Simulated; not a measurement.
Geometry relaxation, with input and output: Ta$_{16}$C (part 1 of 3)

Ta$_{16}$C (slab, 17 atoms in the cell), computed with DFT PBE, scalar-relativistic, plane waves, PAW, PAW set soft_1, no spin polarisation.

The structure derives from an entry of the Crystallography Open Database. The input holds or restrains some coordinates. Figures and captions count atoms from 1; the log counts them from 0 in places.

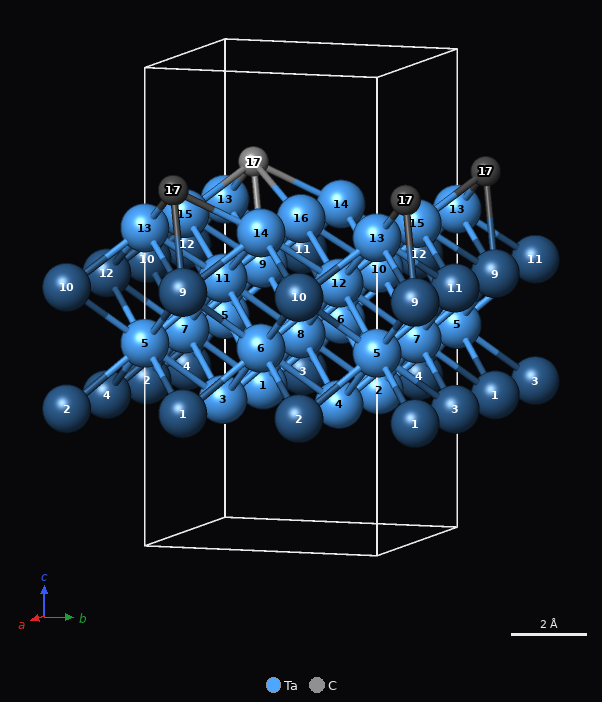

*The starting structure (ball-and-stick view of the cell of the calculation, with the vacuum cut short, seen slightly off an axis; neighbours outside the cell are drawn fainter; atoms are numbered from 1 in the order of the input).*

## The input
```yaml
crystal:
  lattice:
    - [6.6379342676, 0.0, 0.0]
    - [0.0, 6.6379342676, 0.0]
    - [0.0, 0.0, 20.2996557945]
  atoms:
    - { symbol: Ta, position: [0.25, 0.25, 0.1970476761] }
    - { symbol: Ta, position: [0.25, 0.75, 0.1970476761] }
    - { symbol: Ta, position: [0.75, 0.25, 0.1970476761] }
    - { symbol: Ta, position: [0.75, 0.75, 0.1970476761] }
    - { symbol: Ta, position: [0.0, 0.0, 0.2787970212] }
    - { symbol: Ta, position: [0.0, 0.5, 0.2787970212] }
    - { symbol: Ta, position: [0.5, 0.0, 0.2787970212] }
    - { symbol: Ta, position: [0.5, 0.5, 0.2787970212] }
    - { symbol: Ta, position: [0.25, 0.25, 0.3599139039] }
    - { symbol: Ta, position: [0.25, 0.75, 0.3599139039] }
    - { symbol: Ta, position: [0.75, 0.25, 0.3599139039] }
    - { symbol: Ta, position: [0.75, 0.75, 0.3599139039] }
    - { symbol: Ta, position: [0.0, 0.0, 0.4334879312] }
    - { symbol: Ta, position: [0.0, 0.5, 0.4334879312] }
    - { symbol: Ta, position: [0.5, 0.0, 0.4334879312] }
    - { symbol: Ta, position: [0.5, 0.5, 0.4334879312] }
    - { symbol: C, position: [0.1875, 0.1875, 0.4935874724] }
basis:
  ecutwfc: 420
kpoints:
  mp_grid: { grid: [4, 4, 1] }
hamiltonian:
  xc: pbe
  pseudopotentials: { kind: paw, paw: { folder: soft_1 } }
scf:
  occupations: { method: gaussian, width: 0.1 }
output:
  forces: true
  eigenvalues: true
relax:
  adjacent_minimum: "off"
  f_tol: 0.025
  max_steps: 16
  constraints:
    - { sites: [0, 1, 2, 3, 4, 5, 6, 7, 8, 9, 10, 11, 12, 13, 14, 15] }
    - { sites: [16], fix: xy }
efield:
  axis: 3
  dipole_correction: true
  ramp_width: 0.04
```

Hardware: 4 threads of Arm Neoverse N1, 98 GiB of memory available, shared host.

Launch command:
```bash
dft run input.yaml --threads 4 --pin off --max-ram 12288MiB --backend cpu --events-out ev --progress --plain --runs-dir out
```

## What the program printed
```
Engine: dft, aarch64-unknown-linux-gnu
Pseudopotentials: kind: paw
Pseudopotential: Ta, paw, valence charge 13, recommended cutoff 420 eV (normal), [file]
Pseudopotential: C, paw, valence charge 4, recommended cutoff 420 eV (normal), [file]
Functional definition: PBE
  parameter kappa = 0.804
  parameter beta = 0.06672455060314922
  exchange = pbe_x(kappa = kappa, mu = beta*pi^2/3)
  correlation = pbe_c(beta = beta)
Crystal: 17 atoms, lattice volume = 894.447 Å³
Basis set: ecut = 420 eV, 17475 PW (Γ), exchange–correlation on 90×90×288 points (8 copies of the dense FFT grid, shifted against one another)
Bands: 128, of which v1, the nominal top of the filled ones, is band 106 counted from 1 (105 counted from 0)
Symmetry: 2 space group operations
Space group: Cm (ITA 8), of the structure as read, at distance tolerance 9.6e-5 Å
k-points: 7 of 16 (time reversal used)
Non-local potential: Ta, projectors of the file, l = 0: 3, l = 1: 2, l = 2: 2, l = 3: 1
Non-local potential: C, projectors of the file, l = 0: 2, l = 1: 2, l = 2: 1
PAW form: soft (Blöchl's): semilocal exchange-correlation on the pseudo side does not see the compensation charge
PAW one-centre angular grid: Ta, 590 points (default); XC on 64 Gauss nodes
PAW one-centre angular grid: C, 110 points (default); XC on 64 Gauss nodes
Initial density: superposition of atomic densities (neutral atoms: chi_scale 0, normalization atom)
Initial wavefunctions: pseudopotential atomic-orbital guess
Functional: x = pbe(κ = 0.804, μ = 0.2195149727645171), c = pbe(β = 0.06672455060314922)
SCF iter   1: F=—  HF=-159184.629560 eV  |F-HF|=—  |Δ(HF+E_count)|=         —  Δρ=4.93e-2  dr2=1.68e2  ethr=3.10e-3  p=0.000 e·Å  D=6.08e-7 V/Å  ΔV_dip=-0.00 eV  dr2_dipole=1.40e1  V_vac-E_F(+/−)=6.87/6.87 eV  ⟨swp⟩=10.3  Hψ=4592  notcnv=0
efield: sawtooth ramp at fractional position 0.8253 (placed from the atoms, in the widest stretch of the axis that holds none; the zero of the levels goes with the place), width 0.0400; the density the first Hamiltonian is built on has a dipole p = 0.000 e·Å; the dipole correction subtracts the counter field D = 6.08e-7 V/Å, which shifts the + side's vacuum level by -0.00 eV against the − side's; the planar-averaged density in the ramp window peaks in size at 2.4e-6 e/Å³
preconditioner: auto → LDOS  [metal: Δε(μ)=0.046 eV  Ē_g=4.454 eV  σ=0.100 eV  W_gap=0.24  n_scr=160 (ndim 8)  ℏωp=11.4 eV  f_vac=0.548  D(μ)=7.26/eV (n_scr^D=26)  β→1.0]
SCF iter   2: F=—  HF=-159280.807861 eV  |F-HF|=—  |Δ(HF+E_count)|=    9.62e1  Δρ=1.31e-1  dr2=3.00e3  ethr=3.10e-3  p=-1.585 e·Å  D=-3.21e-1 V/Å  ΔV_dip=6.51 eV  dr2_dipole=1.25e3  V_vac-E_F(+/−)=3.38/-3.13 eV  ⟨swp⟩=19.4  Hψ=9499  notcnv=0  defer=78  recentre
SCF iter   3: F=—  HF=-159172.139138 eV  |F-HF|=—  |Δ(HF+E_count)|=    1.09e2  Δρ=2.86e-2  dr2=6.49e1  ethr=3.10e-3  p=-0.155 e·Å  D=-3.14e-2 V/Å  ΔV_dip=0.64 eV  dr2_dipole=6.57e0  V_vac-E_F(+/−)=6.32/5.72 eV  ⟨swp⟩=13.7  Hψ=5892  notcnv=0  defer=74
SCF iter   4: F=—  HF=-159167.046695 eV  |F-HF|=—  |Δ(HF+E_count)|=    5.09e0  Δρ=1.22e-2  dr2=4.03e0  ethr=3.10e-3  p=0.359 e·Å  D=7.26e-2 V/Å  ΔV_dip=-1.47 eV  dr2_dipole=4.09e-2  V_vac-E_F(+/−)=4.61/6.07 eV  ⟨swp⟩=7.7  Hψ=2500  notcnv=0  defer=73
SCF iter   5: F=—  HF=-159166.589588 eV  |F-HF|=—  |Δ(HF+E_count)|=   4.57e-1  Δρ=4.00e-3  dr2=7.76e-1  ethr=1.90e-3  p=0.024 e·Å  D=4.83e-3 V/Å  ΔV_dip=-0.10 eV  dr2_dipole=1.05e-1  V_vac-E_F(+/−)=4.82/4.92 eV  ⟨swp⟩=4.0  Hψ=1435  notcnv=0  defer=70
SCF iter   6: F=—  HF=-159166.572177 eV  |F-HF|=—  |Δ(HF+E_count)|=   1.74e-2  Δρ=2.06e-3  dr2=7.83e-2  ethr=3.66e-4  p=-0.268 e·Å  D=-5.42e-2 V/Å  ΔV_dip=1.10 eV  dr2_dipole=6.69e-3  V_vac-E_F(+/−)=4.62/3.53 eV  ⟨swp⟩=3.4  Hψ=1258  notcnv=0  defer=68
SCF iter   7: F=—  HF=-159166.561233 eV  |F-HF|=—  |Δ(HF+E_count)|=   1.09e-2  Δρ=4.88e-4  dr2=3.38e-2  ethr=3.69e-5  p=-0.234 e·Å  D=-4.73e-2 V/Å  ΔV_dip=0.96 eV  dr2_dipole=2.58e-2  V_vac-E_F(+/−)=4.61/3.66 eV  ⟨swp⟩=3.1  Hψ=1515  notcnv=0  defer=68
SCF iter   8: F=—  HF=-159166.559601 eV  |F-HF|=—  |Δ(HF+E_count)|=   1.63e-3  Δρ=2.85e-4  dr2=1.87e-2  ethr=1.59e-5  p=-0.209 e·Å  D=-4.23e-2 V/Å  ΔV_dip=0.86 eV  dr2_dipole=1.24e-2  V_vac-E_F(+/−)=4.60/3.74 eV  ⟨swp⟩=2.1  Hψ=1010  notcnv=0  defer=68
SCF iter   9: F=—  HF=-159166.558329 eV  |F-HF|=—  |Δ(HF+E_count)|=   1.27e-3  Δρ=1.34e-4  dr2=3.26e-3  ethr=8.84e-6  p=-0.174 e·Å  D=-3.52e-2 V/Å  ΔV_dip=0.72 eV  dr2_dipole=1.78e-3  V_vac-E_F(+/−)=4.60/3.88 eV  ⟨swp⟩=2.4  Hψ=945  notcnv=0  defer=68
SCF iter  10: F=—  HF=-159166.558944 eV  |F-HF|=—  |Δ(HF+E_count)|=   6.14e-4  Δρ=1.11e-4  dr2=1.40e-3  ethr=1.54e-6  p=-0.141 e·Å  D=-2.85e-2 V/Å  ΔV_dip=0.58 eV  dr2_dipole=2.59e-4  V_vac-E_F(+/−)=4.61/4.03 eV  ⟨swp⟩=3.1  Hψ=1241  notcnv=0  defer=68
SCF iter  11: F=—  HF=-159166.558888 eV  |F-HF|=—  |Δ(HF+E_count)|=   5.59e-5  Δρ=3.86e-5  dr2=1.22e-4  ethr=6.60e-7  p=-0.140 e·Å  D=-2.83e-2 V/Å  ΔV_dip=0.58 eV  dr2_dipole=1.87e-5  V_vac-E_F(+/−)=4.61/4.03 eV  ⟨swp⟩=1.7  Hψ=927  notcnv=0  defer=67
SCF iter  12: F=-159166.558887 eV  HF=-159166.558889 eV  |F-HF|=1.49e-6  |Δ(HF+E_count)|=   8.04e-7  Δρ=8.31e-6  dr2=2.28e-6  ethr=7.37e-9  p=-0.140 e·Å  D=-2.82e-2 V/Å  ΔV_dip=0.57 eV  dr2_dipole=3.11e-7  V_vac-E_F(+/−)=4.60/4.03 eV  ⟨swp⟩=22.0  Hψ=6316  notcnv=0
SCF 1 converged in 12 iterations: F = -159166.558887 eV  dr2 = 2.28e-6
  greatest PAW one-centre occupation: 0.999 electrons in one spin orbital (limit 2), on the Ta atom at site 6 (counted from 0), in its partial waves of l = 0
relax step   1: F+E_penalty+E_count = -159166.55888712 eV  Δ(F+E_penalty+E_count) = +0.000e0 eV  max|allowed force component| = 3.737e0 eV/Å  Δτ_max = 0.0000 Å  (12 SCF iters, dr2 threshold 1.56e-5 eV, accepted)
Initial density: handed on by an earlier stage of this run
Initial wavefunctions: those handed on with the density
iter 1 solved again at ethr=8.86e-5 eV; its pass at ethr=3.10e-3 eV (dr2=1.88e-1 eV) is discarded
SCF iter   1: F=—  HF=-159167.229987 eV  |F-HF|=—  |Δ(HF+E_count)|=         —  Δρ=3.58e-3  dr2=1.95e-1  ethr=8.86e-5  p=-0.140 e·Å  D=-2.82e-2 V/Å  ΔV_dip=0.57 eV  dr2_dipole=1.94e-4  V_vac-E_F(+/−)=4.61/4.04 eV  ⟨swp⟩=2.0  Hψ=2883  notcnv=0  defer=59
efield: sawtooth ramp at fractional position 0.8253 (handed on by an earlier solve), width 0.0400; the density the first Hamiltonian is built on has a dipole p = -0.140 e·Å; the dipole correction subtracts the counter field D = -2.82e-2 V/Å, which shifts the + side's vacuum level by +0.57 eV against the − side's; the planar-averaged density in the ramp window peaks in size at 6.5e-6 e/Å³
preconditioner: auto → LDOS  [metal: Δε(μ)=0.010 eV  Ē_g=3.515 eV  σ=0.100 eV  W_gap=0.06  n_scr=160 (ndim 8)  ℏωp=11.4 eV  f_vac=0.554  D(μ)=14.60/eV (n_scr^D=74)  β→1.0]
SCF iter   2: F=—  HF=-159167.213274 eV  |F-HF|=—  |Δ(HF+E_count)|=   1.67e-2  Δρ=2.79e-3  dr2=1.60e-1  ethr=8.86e-5  p=-0.083 e·Å  D=-1.68e-2 V/Å  ΔV_dip=0.34 eV  dr2_dipole=2.46e-3  V_vac-E_F(+/−)=4.37/4.03 eV  ⟨swp⟩=3.0  Hψ=1610  notcnv=0  defer=59
SCF iter   3: F=—  HF=-159167.187020 eV  |F-HF|=—  |Δ(HF+E_count)|=   2.63e-2  Δρ=3.81e-4  dr2=2.48e-3  ethr=7.57e-5  p=-0.097 e·Å  D=-1.96e-2 V/Å  ΔV_dip=0.40 eV  dr2_dipole=1.22e-4  V_vac-E_F(+/−)=4.43/4.03 eV  ⟨swp⟩=2.0  Hψ=1316  notcnv=0  defer=59
SCF iter   4: F=—  HF=-159167.186661 eV  |F-HF|=—  |Δ(HF+E_count)|=   3.59e-4  Δρ=1.13e-4  dr2=2.73e-4  ethr=1.17e-6  p=-0.096 e·Å  D=-1.95e-2 V/Å  ΔV_dip=0.40 eV  dr2_dipole=1.08e-6  V_vac-E_F(+/−)=4.43/4.03 eV  ⟨swp⟩=3.0  Hψ=1681  notcnv=0  defer=59
SCF iter   5: F=-159167.186649 eV  HF=-159167.186659 eV  |F-HF|=1.04e-5  |Δ(HF+E_count)|=   1.61e-6  Δρ=3.24e-5  dr2=2.28e-5  ethr=4.72e-8  p=-0.095 e·Å  D=-1.93e-2 V/Å  ΔV_dip=0.39 eV  dr2_dipole=7.06e-7  V_vac-E_F(+/−)=4.42/4.03 eV  ⟨swp⟩=14.0  Hψ=4464  notcnv=0
SCF 2 converged in 5 iterations: F = -159167.186649 eV  dr2 = 2.28e-5
relax step   2: F+E_penalty+E_count = -159167.18664909 eV  Δ(F+E_penalty+E_count) = -6.278e-1 eV  max|allowed force component| = 2.627e0 eV/Å  Δτ_max = 0.1950 Å  (5 SCF iters, dr2 threshold 1.00e-4 eV, accepted)
SCF iter   1: F=—  HF=-159167.612539 eV  |F-HF|=—  |Δ(HF+E_count)|=         —  Δρ=3.62e-3  dr2=2.11e-1  ethr=9.17e-4  p=-0.095 e·Å  D=-1.93e-2 V/Å  ΔV_dip=0.39 eV  dr2_dipole=4.21e-3  V_vac-E_F(+/−)=4.42/4.03 eV  ⟨swp⟩=3.4  Hψ=1634  notcnv=0  defer=57
efield: sawtooth ramp at fractional position 0.8253 (handed on by an earlier solve), width 0.0400; the density the first Hamiltonian is built on has a dipole p = -0.095 e·Å; the dipole correction subtracts the counter field D = -1.93e-2 V/Å, which shifts the + side's vacuum level by +0.39 eV against the − side's; the planar-averaged density in the ramp window peaks in size at 6.3e-6 e/Å³
preconditioner: auto → LDOS  [metal: Δε(μ)=0.021 eV  Ē_g=3.552 eV  σ=0.100 eV  W_gap=0.12  n_scr=160 (ndim 8)  ℏωp=11.4 eV  f_vac=0.556  D(μ)=14.49/eV (n_scr^D=74)  β→1.0]
SCF iter   2: F=—  HF=-159167.587680 eV  |F-HF|=—  |Δ(HF+E_count)|=   2.49e-2  Δρ=2.90e-3  dr2=1.68e-1  ethr=9.96e-5  p=-0.030 e·Å  D=-6.05e-3 V/Å  ΔV_dip=0.12 eV  dr2_dipole=6.32e-6  V_vac-E_F(+/−)=4.15/4.03 eV  ⟨swp⟩=3.0  Hψ=1862  notcnv=0  defer=57
SCF iter   3: F=—  HF=-159167.555765 eV  |F-HF|=—  |Δ(HF+E_count)|=   3.19e-2  Δρ=4.20e-4  dr2=3.46e-3  ethr=7.93e-5  p=-0.049 e·Å  D=-9.97e-3 V/Å  ΔV_dip=0.20 eV  dr2_dipole=2.42e-4  V_vac-E_F(+/−)=4.23/4.03 eV  ⟨swp⟩=2.0  Hψ=1335  notcnv=0  defer=57
SCF iter   4: F=—  HF=-159167.555306 eV  |F-HF|=—  |Δ(HF+E_count)|=   4.58e-4  Δρ=1.21e-4  dr2=2.89e-4  ethr=1.63e-6  p=-0.049 e·Å  D=-9.89e-3 V/Å  ΔV_dip=0.20 eV  dr2_dipole=1.72e-6  V_vac-E_F(+/−)=4.23/4.03 eV  ⟨swp⟩=3.0  Hψ=1581  notcnv=0  defer=57
SCF iter   5: F=-159167.555305 eV  HF=-159167.555339 eV  |F-HF|=3.34e-5  |Δ(HF+E_count)|=   3.23e-5  Δρ=5.10e-5  dr2=5.15e-5  ethr=4.72e-8  p=-0.048 e·Å  D=-9.69e-3 V/Å  ΔV_dip=0.20 eV  dr2_dipole=1.92e-6  V_vac-E_F(+/−)=4.22/4.03 eV  ⟨swp⟩=14.1  Hψ=4537  notcnv=0
SCF 3 converged in 5 iterations: F = -159167.555305 eV  dr2 = 5.15e-5
relax step   3: F+E_penalty+E_count = -159167.55530535 eV  Δ(F+E_penalty+E_count) = -3.687e-1 eV  max|allowed force component| = 1.081e0 eV/Å  Δτ_max = 0.1950 Å  (5 SCF iters, dr2 threshold 1.00e-4 eV, accepted)
```
